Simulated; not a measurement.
# AlSO (doublet): PBE, revPBE, r2SCAN, B97M-V, PBE0, B3LYP over vertical spin and charge gaps and displaced geometries, cc-pVDZ, part 2 of 3

Gaussian basis; cc-pVDZ, all electrons in the functionals.

**16. r2SCAN, displaced geometry v2**

File in.yaml:

```yaml
crystal:
  periodic: [false, false, false]
  atoms:
    - {symbol: Al, position_ang: [0.084376, 0.005225, 1.674598]}
    - {symbol: O, position_ang: [-0.080498, 0.013599, -0.034509]}
    - {symbol: S, position_ang: [-0.003878, -0.018825, -1.640089]}
basis:
  gaussian: {orbitals: cc-pVDZ}
magnetization: {spin_polarized: true, initial_magnetization: 1}
hamiltonian: {xc: {name: r2SCAN}}
```

The run is started by

```console
> dft run in.yaml --threads 1 --pin off --events-out ev --progress --plain --max-ram 2393MiB
```

Output, cut to the lines that bear on the results:

```text
Functional definition: r2SCAN
  name "r2SCAN"
  cite "Furness, Kaplan, Ning, Perdew & Sun, J. Phys. Chem. Lett. 11, 8208 (2020) doi:10.1021/acs.jpclett.0c02405"
  cite "Furness, Kaplan, Ning, Perdew & Sun, J. Phys. Chem. Lett. 11, 9248 (2020) doi:10.1021/acs.jpclett.0c03077"
  parent r2scan
[...]
503 factors; integrals over basis functions are off by at most 1.2e-3 eV
[...]
mean field -19475.94937272 eV, -715.7279381748 hartree, gradient 4.2e-6 eV, S^2 0.754706; 6 other end points of the search recorded, 0 dependent functions left out
reference -19475.94938375 eV, -715.7279385800 hartree; 19, 18 occupied and 31, 32 virtual orbitals, 503 factors
Total energy: -19475.94938375 eV, -715.7279385800 hartree
```

Run time: 14 s. Hardware: 1 thread of INTEL XEON PLATINUM 8581C at 2.10GHz, shared host.

From the report: ⟨S²⟩ of the determinant 0.755 (pure doublet: 0.75).

From charge 0, doublet: -0.2 kcal/mol.

**17. B97M-V, charge 0, doublet**

File in.yaml:

```yaml
crystal:
  periodic: [false, false, false]
  atoms:
    - {symbol: Al, position_ang: [0.000000, 0.000000, 1.679600]}
    - {symbol: O, position_ang: [0.000000, 0.000000, -0.041100]}
    - {symbol: S, position_ang: [0.000000, 0.000000, -1.638500]}
basis:
  gaussian: {orbitals: cc-pVDZ}
magnetization: {spin_polarized: true, initial_magnetization: 1}
hamiltonian: {xc: {name: B97M-V}}
```

The command is unchanged.

Output, cut to the lines that bear on the results:

```text
Functional definition: B97M-V
  name "B97M-V"
  cite "Mardirossian & Head-Gordon, J. Chem. Phys. 142, 074111 (2015) doi:10.1063/1.4907719"
  cite "Becke, J. Chem. Phys. 107, 8554 (1997) doi:10.1063/1.475007"
  cite "Vydrov & Van Voorhis, J. Chem. Phys. 133, 244103 (2010) doi:10.1063/1.3521275"
  # Of w^i u^j: cxij and so on, Table III.
[...]
  gx(w, u) = cx00 + cx01*u + cx02*u^2 + (cx10 + cx11*u)*w
[...]
      + integral(e_c_pw_mod_opposite_spin*gos(b97_w_opposite, b97_u_opposite)) + vv10(b, c)
503 factors; integrals over basis functions are off by at most 1.2e-3 eV
[...]
mean field -19473.46205899 eV, -715.6365310814 hartree, gradient 8.4e-5 eV, S^2 0.753470; 1 other end points of the search recorded, 0 dependent functions left out
reference -19473.46210089 eV, -715.6365326211 hartree; 19, 18 occupied and 31, 32 virtual orbitals, 503 factors
Total energy: -19473.46210089 eV, -715.6365326211 hartree
```

It took 4.8 s on 1 thread of INTEL XEON PLATINUM 8581C at 2.10GHz, shared host.

From the report: ⟨S²⟩ of the determinant 0.753 (pure doublet: 0.75).

**18. B97M-V, charge 1, triplet**

Edit in.yaml of step 17 so:

```diff
@@ -8,3 +8,4 @@
   gaussian: {orbitals: cc-pVDZ}
-magnetization: {spin_polarized: true, initial_magnetization: 1}
+total_charge: 1
+magnetization: {spin_polarized: true, initial_magnetization: 2}
 hamiltonian: {xc: {name: B97M-V}}
```

Launched as before.

Output, cut to the lines that bear on the results:

```text
Functional definition: B97M-V
  name "B97M-V"
  cite "Mardirossian & Head-Gordon, J. Chem. Phys. 142, 074111 (2015) doi:10.1063/1.4907719"
  cite "Becke, J. Chem. Phys. 107, 8554 (1997) doi:10.1063/1.475007"
  cite "Vydrov & Van Voorhis, J. Chem. Phys. 133, 244103 (2010) doi:10.1063/1.3521275"
  # Of w^i u^j: cxij and so on, Table III.
[...]
  gx(w, u) = cx00 + cx01*u + cx02*u^2 + (cx10 + cx11*u)*w
[...]
      + integral(e_c_pw_mod_opposite_spin*gos(b97_w_opposite, b97_u_opposite)) + vv10(b, c)
503 factors; integrals over basis functions are off by at most 1.2e-3 eV
[...]
mean field -19465.15833241 eV, -715.3313747580 hartree, gradient 1.2e-5 eV, S^2 2.010479; 11 other end points of the search recorded, 0 dependent functions left out
reference -19465.15837588 eV, -715.3313763554 hartree; 19, 17 occupied and 31, 33 virtual orbitals, 503 factors
Total energy: -19465.15837588 eV, -715.3313763554 hartree
```

Run time: 26 s. Hardware: 1 thread of INTEL XEON PLATINUM 8581C at 2.10GHz, shared host.

From the report: ⟨S²⟩ of the determinant 2.010 (pure triplet: 2.00).

From charge 0, doublet: +191.5 kcal/mol.

**19. PBE0, charge 0, doublet**

Edit in.yaml of step 18 so:

```diff
@@ -8,4 +8,4 @@
   gaussian: {orbitals: cc-pVDZ}
-total_charge: 1
-magnetization: {spin_polarized: true, initial_magnetization: 2}
-hamiltonian: {xc: {name: B97M-V}}
+magnetization: {spin_polarized: true, initial_magnetization: 1}
+hamiltonian: {xc: {name: PBE0}}
+output: {forces: true, orbitals: {seedname: orbitals}}
```

Same command.

Output:

```text
Functional definition: PBE0
  name "PBE0"
  cite "Adamo & Barone, J. Chem. Phys. 110, 6158 (1999) doi:10.1063/1.478522"
  cite "Perdew, Burke & Ernzerhof, Phys. Rev. Lett. 77, 3865 (1996) doi:10.1103/PhysRevLett.77.3865"
  parent pbe
  parameter a = 0.25
  parameter kappa = 0.804
  parameter beta = 0.06672455060314922
  exchange = (1 - a)*pbe_x(kappa = kappa, mu = beta*pi^2/3) + a*exact_x
  correlation = pbe_c(beta = beta)
503 factors; integrals over basis functions are off by at most 1.2e-3 eV
mean field evaluation 1: about -19465.9368 eV, gradient 3.1e1 eV
mean field evaluation 2: about -19443.8619 eV, gradient 7.8e1 eV
mean field evaluation 4: about -19469.3578 eV, gradient 1.1e0 eV
mean field evaluation 8: about -19469.4434 eV, gradient 2.7e-2 eV
mean field evaluation 16: about -19469.4435 eV, gradient 8.0e-5 eV
mean field -19469.44345192 eV, -715.4888499955 hartree, gradient 8.0e-5 eV, S^2 0.753364; 0 other end points of the search recorded, 0 dependent functions left out
the calculation of the forces begins
reference -19469.44347429 eV, -715.4888508174 hartree; 19, 18 occupied and 31, 32 virtual orbitals, 503 factors
Total energy: -19469.44347429 eV, -715.4888508174 hartree
Atom 0 at     0.000000     0.000000     1.679600 Å, force     0.000000     0.000000     0.945666 eV/Å
Atom 1 at     0.000000     0.000000    -0.041100 Å, force    -0.000000    -0.000000     0.332967 eV/Å
Atom 2 at     0.000000     0.000000    -1.638500 Å, force     0.000000     0.000000    -1.278633 eV/Å
Dipole moment:     0.000000     0.000000     0.228620 e Å
```

Wall time 1.9 s (1 thread of INTEL XEON PLATINUM 8581C at 2.10GHz, shared host).

From the report: ⟨S²⟩ of the determinant 0.753 (pure doublet: 0.75).

The fields below are evaluated on a grid from the run's orbitals.

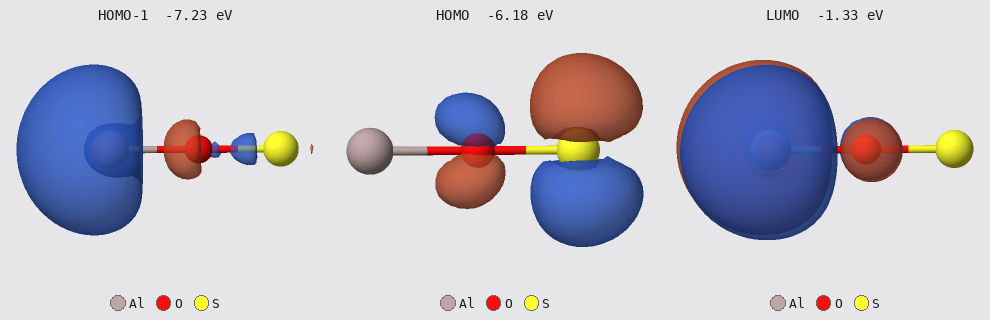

Frontier orbitals at PBE0/cc-pVDZ (alpha spin); each surface holds 70 % of the orbital's density, blue and red mark the sign.

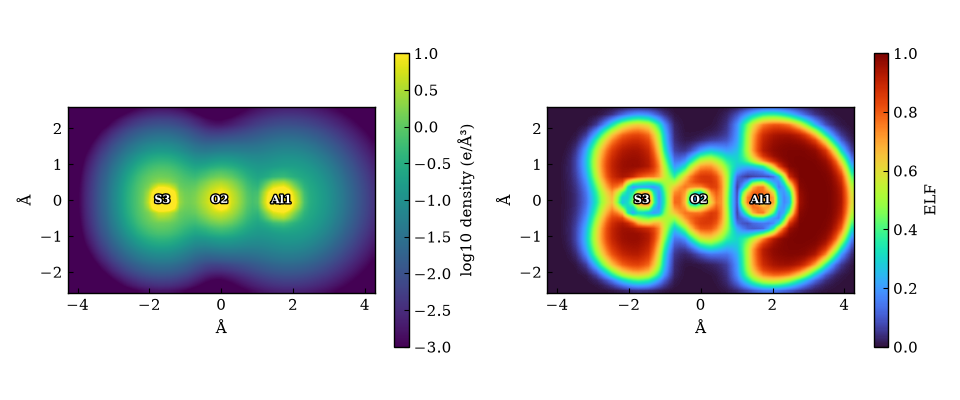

Density (left) and ELF (right) in a plane through or near 3 of the atoms.

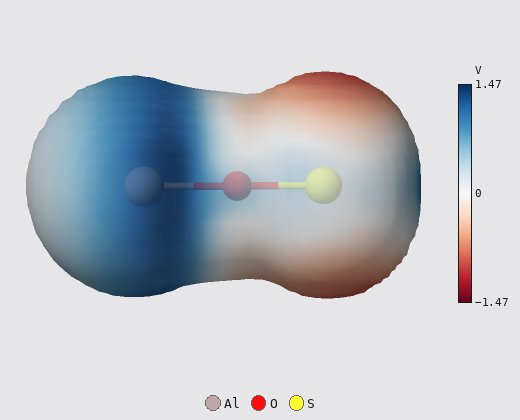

The potential that a unit positive charge feels on the 0.002 e/bohr³ surface, from -0.93 V near S3 to 1.47 V near Al1.

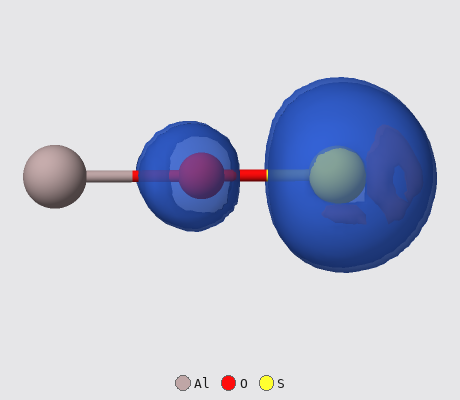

Spin density at ±0.02 e/Å³ (alpha excess blue, beta excess red).

**20. PBE0, charge 0, quartet**

Edit in.yaml of step 19 so:

```diff
@@ -8,3 +8,3 @@
   gaussian: {orbitals: cc-pVDZ}
-magnetization: {spin_polarized: true, initial_magnetization: 1}
+magnetization: {spin_polarized: true, initial_magnetization: 3}
 hamiltonian: {xc: {name: PBE0}}
```

Launched as before.

Output:

```text
Functional definition: PBE0
  name "PBE0"
  cite "Adamo & Barone, J. Chem. Phys. 110, 6158 (1999) doi:10.1063/1.478522"
  cite "Perdew, Burke & Ernzerhof, Phys. Rev. Lett. 77, 3865 (1996) doi:10.1103/PhysRevLett.77.3865"
  parent pbe
  parameter a = 0.25
  parameter kappa = 0.804
  parameter beta = 0.06672455060314922
  exchange = (1 - a)*pbe_x(kappa = kappa, mu = beta*pi^2/3) + a*exact_x
  correlation = pbe_c(beta = beta)
503 factors; integrals over basis functions are off by at most 1.2e-3 eV
mean field evaluation 1: about -19461.9566 eV, gradient 3.3e1 eV
mean field evaluation 2: about -19435.8860 eV, gradient 8.3e1 eV
mean field evaluation 4: about -19465.8242 eV, gradient 2.0e0 eV
mean field evaluation 8: about -19465.9850 eV, gradient 1.4e-1 eV
mean field evaluation 16: about -19465.9851 eV, gradient 5.8e-5 eV
mean field evaluation 32: about -19465.5089 eV, gradient 1.0e-1 eV
mean field evaluation 64: about -19466.2103 eV, gradient 4.1e-6 eV
mean field evaluation 96: about -19466.1785 eV, gradient 3.7e-1 eV
mean field -19466.21031752 eV, -715.3700344974 hartree, gradient 2.1e-6 eV, S^2 3.758456; 7 other end points of the search recorded, 0 dependent functions left out
the calculation of the forces begins
reference -19466.21034079 eV, -715.3700353527 hartree; 20, 17 occupied and 30, 33 virtual orbitals, 503 factors
Total energy: -19466.21034079 eV, -715.3700353527 hartree
Atom 0 at     0.000000     0.000000     1.679600 Å, force     0.000000     0.000000     0.454264 eV/Å
Atom 1 at     0.000000     0.000000    -0.041100 Å, force    -0.000000    -0.000000     0.328404 eV/Å
Atom 2 at     0.000000     0.000000    -1.638500 Å, force     0.000000     0.000000    -0.782668 eV/Å
Dipole moment:    -0.000000     0.000000     0.379927 e Å
```

Wall time 9.5 s (1 thread of INTEL XEON PLATINUM 8581C at 2.10GHz, shared host).

From the report: ⟨S²⟩ of the determinant 3.758 (pure quartet: 3.75).

From charge 0, doublet: +74.6 kcal/mol.

Orbitals, density, ELF and potential are computed afterwards from the orbital file.

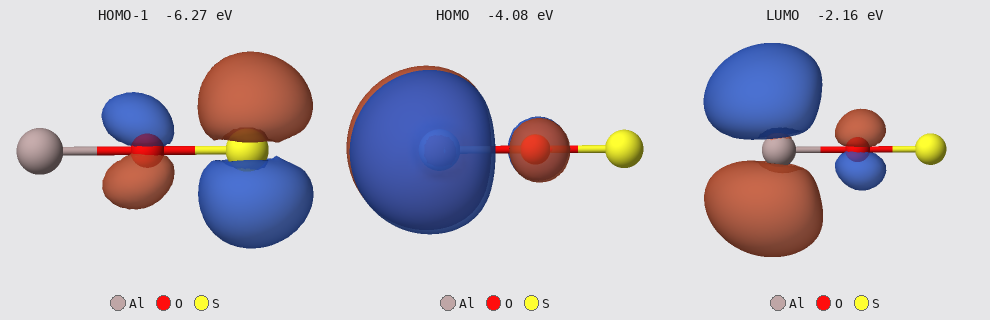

PBE0/cc-pVDZ orbitals (alpha spin) near the gap, drawn at the value that encloses 70 % of each; the two colours are the two signs.

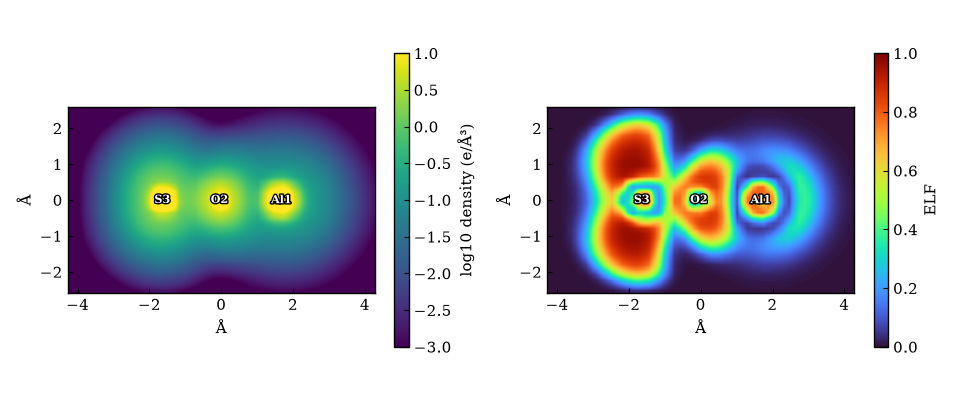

Density (left) and ELF (right) in a plane through or near 3 of the atoms.

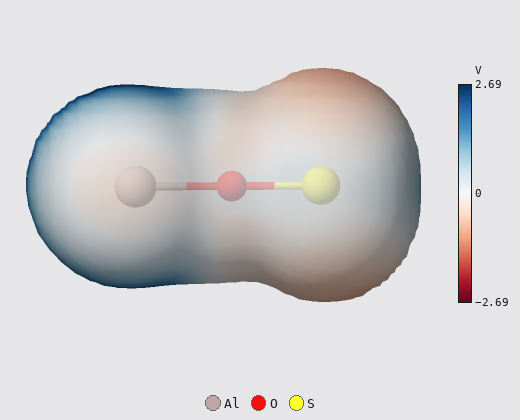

Electrostatic potential on the surface of density 0.002 e/bohr³; red is low, blue high. It runs from -0.90 V near S3 to 2.69 V near Al1.

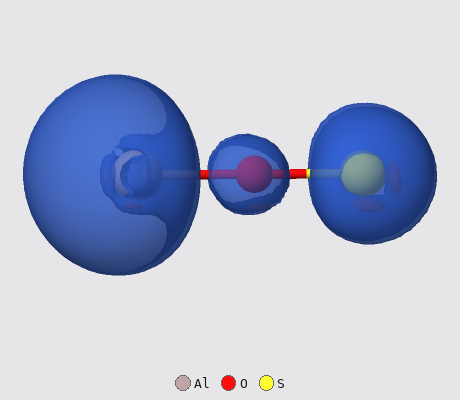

Spin density at ±0.03 e/Å³ (alpha excess blue, beta excess red).

**21. PBE0, charge 1, singlet**

Edit in.yaml of step 20 so:

```diff
@@ -8,4 +8,5 @@
   gaussian: {orbitals: cc-pVDZ}
-magnetization: {spin_polarized: true, initial_magnetization: 3}
+total_charge: 1
+magnetization: {spin_polarized: true, initial_magnetization: 0}
 hamiltonian: {xc: {name: PBE0}}
-output: {forces: true, orbitals: {seedname: orbitals}}
+output: {orbitals: {seedname: orbitals}}
```

The command is unchanged.

Output, cut to the lines that bear on the results:

```text
Functional definition: PBE0
  name "PBE0"
  cite "Adamo & Barone, J. Chem. Phys. 110, 6158 (1999) doi:10.1063/1.478522"
  cite "Perdew, Burke & Ernzerhof, Phys. Rev. Lett. 77, 3865 (1996) doi:10.1103/PhysRevLett.77.3865"
  parent pbe
[...]
503 factors; integrals over basis functions are off by at most 1.2e-3 eV
[...]
mean field -19460.82762257 eV, -715.1722241066 hartree, gradient 7.4e-6 eV, S^2 1.009424; 20 other end points of the search recorded, 0 dependent functions left out
reference -19460.82764552 eV, -715.1722249502 hartree; 18, 18 occupied and 32, 32 virtual orbitals, 503 factors
Total energy: -19460.82764552 eV, -715.1722249502 hartree
```

It took 15 s on 1 thread of INTEL XEON PLATINUM 8581C at 2.10GHz, shared host.

From the report: ⟨S²⟩ of the determinant 1.009 (pure singlet: 0.00). The determinant of PBE0 (⟨S²⟩ 1.01) is far from a pure spin state, so its energy mixes those of several spin states; that is harmless only where they are near-degenerate.

From charge 0, doublet: +198.7 kcal/mol.

**22. PBE0, charge 1, triplet**

Edit in.yaml of step 21 so:

```diff
@@ -9,3 +9,3 @@
 total_charge: 1
-magnetization: {spin_polarized: true, initial_magnetization: 0}
+magnetization: {spin_polarized: true, initial_magnetization: 2}
 hamiltonian: {xc: {name: PBE0}}
```

The command is unchanged.

Output, cut to the lines that bear on the results:

```text
Functional definition: PBE0
  name "PBE0"
  cite "Adamo & Barone, J. Chem. Phys. 110, 6158 (1999) doi:10.1063/1.478522"
  cite "Perdew, Burke & Ernzerhof, Phys. Rev. Lett. 77, 3865 (1996) doi:10.1103/PhysRevLett.77.3865"
  parent pbe
[...]
503 factors; integrals over basis functions are off by at most 1.2e-3 eV
[...]
mean field -19461.17136253 eV, -715.1848563173 hartree, gradient 1.5e-5 eV, S^2 2.007926; 5 other end points of the search recorded, 0 dependent functions left out
reference -19461.17138561 eV, -715.1848571653 hartree; 19, 17 occupied and 31, 33 virtual orbitals, 503 factors
Total energy: -19461.17138561 eV, -715.1848571653 hartree
```

Wall time 5 s (1 thread of INTEL XEON PLATINUM 8581C at 2.10GHz, shared host).

From the report: ⟨S²⟩ of the determinant 2.008 (pure triplet: 2.00).

From charge 0, doublet: +190.8 kcal/mol.

**23. PBE0, displaced geometry v1**

File in.yaml:

```yaml
crystal:
  periodic: [false, false, false]
  atoms:
    - {symbol: Al, position_ang: [-0.015433, -0.009008, 1.701240]}
    - {symbol: O, position_ang: [-0.016266, -0.025151, -0.030613]}
    - {symbol: S, position_ang: [0.031698, 0.034159, -1.670627]}
basis:
  gaussian: {orbitals: cc-pVDZ}
magnetization: {spin_polarized: true, initial_magnetization: 1}
hamiltonian: {xc: {name: PBE0}}
output: {orbitals: {seedname: orbitals}}
```

Launched as before.

Output, cut to the lines that bear on the results:

```text
Functional definition: PBE0
  name "PBE0"
  cite "Adamo & Barone, J. Chem. Phys. 110, 6158 (1999) doi:10.1063/1.478522"
  cite "Perdew, Burke & Ernzerhof, Phys. Rev. Lett. 77, 3865 (1996) doi:10.1103/PhysRevLett.77.3865"
  parent pbe
[...]
503 factors; integrals over basis functions are off by at most 1.2e-3 eV
[...]
mean field -19469.47315416 eV, -715.4899415324 hartree, gradient 6.3e-6 eV, S^2 0.753395; 1 other end points of the search recorded, 0 dependent functions left out
reference -19469.47317661 eV, -715.4899423577 hartree; 19, 18 occupied and 31, 32 virtual orbitals, 503 factors
Total energy: -19469.47317661 eV, -715.4899423577 hartree
```

Run time: 12 s. Hardware: 1 thread of INTEL XEON PLATINUM 8581C at 2.10GHz, shared host.

From the report: ⟨S²⟩ of the determinant 0.753 (pure doublet: 0.75).

From charge 0, doublet: -0.7 kcal/mol.

**24. PBE0, displaced geometry v2**

File in.yaml:

```yaml
crystal:
  periodic: [false, false, false]
  atoms:
    - {symbol: Al, position_ang: [0.084376, 0.005225, 1.674598]}
    - {symbol: O, position_ang: [-0.080498, 0.013599, -0.034509]}
    - {symbol: S, position_ang: [-0.003878, -0.018825, -1.640089]}
basis:
  gaussian: {orbitals: cc-pVDZ}
magnetization: {spin_polarized: true, initial_magnetization: 1}
hamiltonian: {xc: {name: PBE0}}
output: {orbitals: {seedname: orbitals}}
```

Same command.

Output, cut to the lines that bear on the results:

```text
Functional definition: PBE0
  name "PBE0"
  cite "Adamo & Barone, J. Chem. Phys. 110, 6158 (1999) doi:10.1063/1.478522"
  cite "Perdew, Burke & Ernzerhof, Phys. Rev. Lett. 77, 3865 (1996) doi:10.1103/PhysRevLett.77.3865"
  parent pbe
[...]
503 factors; integrals over basis functions are off by at most 1.2e-3 eV
[...]
mean field -19469.44749617 eV, -715.4889986188 hartree, gradient 9.2e-6 eV, S^2 0.753438; 1 other end points of the search recorded, 0 dependent functions left out
reference -19469.44751848 eV, -715.4889994387 hartree; 19, 18 occupied and 31, 32 virtual orbitals, 503 factors
Total energy: -19469.44751848 eV, -715.4889994387 hartree
```

Wall time 4 s (1 thread of INTEL XEON PLATINUM 8581C at 2.10GHz, shared host).

From the report: ⟨S²⟩ of the determinant 0.753 (pure doublet: 0.75).

From charge 0, doublet: -0.1 kcal/mol.

**25. B3LYP, charge 0, doublet**

File in.yaml:

```yaml
crystal:
  periodic: [false, false, false]
  atoms:
    - {symbol: Al, position_ang: [0.000000, 0.000000, 1.679600]}
    - {symbol: O, position_ang: [0.000000, 0.000000, -0.041100]}
    - {symbol: S, position_ang: [0.000000, 0.000000, -1.638500]}
basis:
  gaussian: {orbitals: cc-pVDZ}
magnetization: {spin_polarized: true, initial_magnetization: 1}
hamiltonian: {xc: {name: B3LYP}}
```

Launched as before.

Output, cut to the lines that bear on the results:

```text
Functional definition: B3LYP
  name "B3LYP"
  cite "Stephens, Devlin, Chabalowski & Frisch, J. Phys. Chem. 98, 11623 (1994) doi:10.1021/j100096a001"
  cite "Becke, Phys. Rev. A 38, 3098 (1988) doi:10.1103/PhysRevA.38.3098"
  cite "Lee, Yang & Parr, Phys. Rev. B 37, 785 (1988) doi:10.1103/PhysRevB.37.785"
  cite "Vosko, Wilk & Nusair, Can. J. Phys. 58, 1200 (1980) doi:10.1139/p80-159"
[...]
503 factors; integrals over basis functions are off by at most 1.2e-3 eV
[...]
mean field -19479.56793944 eV, -715.8609180490 hartree, gradient 2.3e-5 eV, S^2 0.752773; 0 other end points of the search recorded, 0 dependent functions left out
reference -19479.56813929 eV, -715.8609253935 hartree; 19, 18 occupied and 31, 32 virtual orbitals, 503 factors
Total energy: -19479.56813929 eV, -715.8609253935 hartree
```

It took 1.7 s on 1 thread of INTEL XEON PLATINUM 8581C at 2.10GHz, shared host.

From the report: ⟨S²⟩ of the determinant 0.753 (pure doublet: 0.75).

**26. B3LYP, charge 0, quartet**

Edit in.yaml of step 25 so:

```diff
@@ -8,3 +8,3 @@
   gaussian: {orbitals: cc-pVDZ}
-magnetization: {spin_polarized: true, initial_magnetization: 1}
+magnetization: {spin_polarized: true, initial_magnetization: 3}
 hamiltonian: {xc: {name: B3LYP}}
```

Same command.

Output, cut to the lines that bear on the results:

```text
Functional definition: B3LYP
  name "B3LYP"
  cite "Stephens, Devlin, Chabalowski & Frisch, J. Phys. Chem. 98, 11623 (1994) doi:10.1021/j100096a001"
  cite "Becke, Phys. Rev. A 38, 3098 (1988) doi:10.1103/PhysRevA.38.3098"
  cite "Lee, Yang & Parr, Phys. Rev. B 37, 785 (1988) doi:10.1103/PhysRevB.37.785"
  cite "Vosko, Wilk & Nusair, Can. J. Phys. 58, 1200 (1980) doi:10.1139/p80-159"
[...]
503 factors; integrals over basis functions are off by at most 1.2e-3 eV
[...]
mean field -19476.14736427 eV, -715.7352142301 hartree, gradient 7.8e-6 eV, S^2 3.760143; 14 other end points of the search recorded, 0 dependent functions left out
reference -19476.14755613 eV, -715.7352212807 hartree; 20, 17 occupied and 30, 33 virtual orbitals, 503 factors
Total energy: -19476.14755613 eV, -715.7352212807 hartree
```

Wall time 12 s (1 thread of INTEL XEON PLATINUM 8581C at 2.10GHz, shared host).

From the report: ⟨S²⟩ of the determinant 3.760 (pure quartet: 3.75).

From charge 0, doublet: +78.9 kcal/mol.

**27. B3LYP, charge 1, singlet**

Edit in.yaml of step 26 so:

```diff
@@ -8,3 +8,4 @@
   gaussian: {orbitals: cc-pVDZ}
-magnetization: {spin_polarized: true, initial_magnetization: 3}
+total_charge: 1
+magnetization: {spin_polarized: true, initial_magnetization: 0}
 hamiltonian: {xc: {name: B3LYP}}
```

The command is unchanged.

Output, cut to the lines that bear on the results:

```text
Functional definition: B3LYP
  name "B3LYP"
  cite "Stephens, Devlin, Chabalowski & Frisch, J. Phys. Chem. 98, 11623 (1994) doi:10.1021/j100096a001"
  cite "Becke, Phys. Rev. A 38, 3098 (1988) doi:10.1103/PhysRevA.38.3098"
  cite "Lee, Yang & Parr, Phys. Rev. B 37, 785 (1988) doi:10.1103/PhysRevB.37.785"
  cite "Vosko, Wilk & Nusair, Can. J. Phys. 58, 1200 (1980) doi:10.1139/p80-159"
[...]
503 factors; integrals over basis functions are off by at most 1.2e-3 eV
[...]
mean field -19470.99440207 eV, -715.5458463619 hartree, gradient 1.6e-5 eV, S^2 1.008373; 17 other end points of the search recorded, 0 dependent functions left out
reference -19470.99460956 eV, -715.5458539872 hartree; 18, 18 occupied and 32, 32 virtual orbitals, 503 factors
Total energy: -19470.99460956 eV, -715.5458539872 hartree
```

Run time: 14 s. Hardware: 1 thread of INTEL XEON PLATINUM 8581C at 2.10GHz, shared host.

From the report: ⟨S²⟩ of the determinant 1.008 (pure singlet: 0.00). The determinant of B3LYP (⟨S²⟩ 1.01) is far from a pure spin state, so its energy mixes those of several spin states; that is harmless only where they are near-degenerate.

From charge 0, doublet: +197.7 kcal/mol.

(Part 2 of 3 ends here.)

Hardware for the timed runs behind this: one thread of Intel Xeon Platinum 8581C. The machines were shared, and the program was a development build.
